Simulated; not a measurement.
# W_Hf in HfO₂ by r²SCAN and HSE06

W on a Hf site (W_Hf) in HfO₂ (P2₁/c), in a supercell of 96 atoms, run with r²SCAN and with HSE06, both on r²SCAN geometries, the first with 2 × 2 × 2 k-points, the second with the zone centre alone. Chemical potentials are those of the pure elements in each functional. For Hf that is the Hf-rich limit. Other conditions shift all charge states alike, by an amount that depends on the compounds of W too. Each panel has its own valence edge at zero. The table lists the levels that lie inside the gap in both.

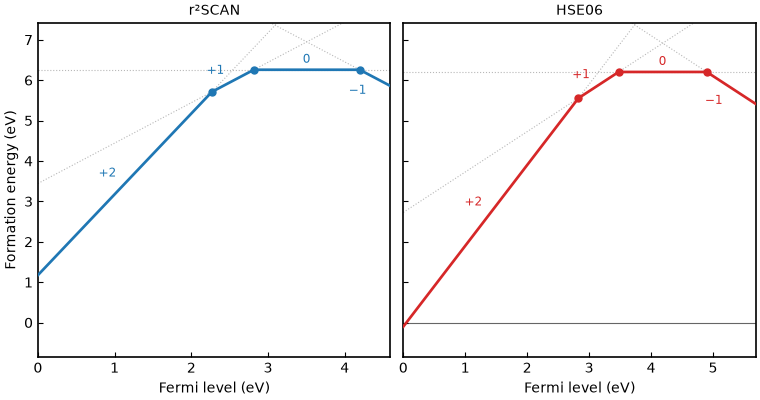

| level above the valence edge (eV) | r²SCAN | HSE06 |
| --- | --- | --- |
| ε(+2/+1) | 2.27 | 2.83 |
| ε(+1/0) | 2.82 | 3.48 |
| ε(0/−1) | 4.19 | 4.90 |
| gap | 4.60 | 5.69 |

The gap opens from 4.60 eV in r²SCAN to 5.69 eV in HSE06. Through the gap the lowest state goes +2 → +1 → 0 → −1 in both. Of the levels inside both gaps, counted from each one's valence edge, ε(0/−1) moves the most, up by 0.70 eV. The k-points differ too, so differences of a tenth of an eV needn't come from the functional. Charge states from +2 to −1 were run. Where a line runs below zero the crystal would take up the defect until the Fermi level has moved. Dotted lines continue the other charge states.

Unless a measurement is named, the values are calculated.

Wall times in the study that this comes from, which may hold more runs than are used here, on shared hosts:

| run | level | formula | atoms | charge | k-mesh | cutoff | hardware | runs | wall time |
| --- | --- | --- | --- | --- | --- | --- | --- | --- | --- |
| cell relaxation | r2SCAN | HfO2 | 12 | 0 | 6×6×6 | 500 eV | 1 × NVIDIA GB200 with 32 threads of Arm Neoverse V2 | 1 | 6.6 s |
| relaxation of atoms | r2SCAN | HfO2; Hf31WO64 | 24 to 96 | 0 to +2 | 1×1×1 to 1×2×2 | 500 eV | 1 × NVIDIA GB200 with 32 threads of Arm Neoverse V2 | 5 | 2.5 to 14 s each |
| SCF | r2SCAN | HfO2 | 12 to 96 | 0 | 1×1×1 to 6×6×6 | 500 eV | 1 × NVIDIA GB200 with 32 threads of Arm Neoverse V2 | 2 | 1.9 to 2.1 s each |
| relaxation of atoms | r2SCAN, spin-polarised | Hf31WO64 | 96 | -1 to +1 | 1×1×1 | 500 eV | 1 × NVIDIA GB200 with 32 threads of Arm Neoverse V2 | 4 | 10 to 16 s each |
| SCF and fields at the nuclei, from a saved state | r2SCAN, spin-polarised | Hf31WO64 | 96 | -1 to +1 | 2×2×2 | 500 eV | 1 × NVIDIA GB200 with 32 threads of Arm Neoverse V2 | 4 | 15 to 16 s each |
| SCF, from a saved state | r2SCAN | Hf31WO64 | 96 | 0 to +2 | 2×2×2 | 500 eV | 1 × NVIDIA GB200 with 32 threads of Arm Neoverse V2 | 2 | 6.3 to 6.6 s each |
| SCF and bands | r2SCAN | HfO2 | 24 | 0 | 2×4×4 | 500 eV | 1 × NVIDIA GB200 with 32 threads of Arm Neoverse V2 | 1 | 6.8 s |
| place-levels (post-processing) | r2SCAN | Hf31WO64 | 96 | 0 | – | – | 32 threads of Arm Neoverse V2 | 1 | 0.4 s |
| SCF and fields at the nuclei | HSE06, spin-polarised | Hf31WO64 | 96 | -1 to +1 | 1×1×1 | 420 eV | 1 × NVIDIA GB200 with 32 threads of Arm Neoverse V2 | 4 | 26 to 28 s each |
| SCF | HSE06 | Hf31WO64 | 96 | 0 to +2 | 1×1×1 | 420 eV | 1 × NVIDIA GB200 with 32 threads of Arm Neoverse V2 | 2 | 13 to 15 s each |
| SCF and bands | HSE06 | HfO2 | 12 | 0 | 2×2×2 | 420 eV | 1 × NVIDIA GB200 with 32 threads of Arm Neoverse V2 | 1 | 1.9 min |
| place-levels (post-processing) | HSE06 | Hf31WO64 | 96 | 0 | – | – | 32 threads of Arm Neoverse V2 | 1 | 0.36 s |

Each time is that of one step. Some steps read the files of earlier runs, which need not all be listed here.
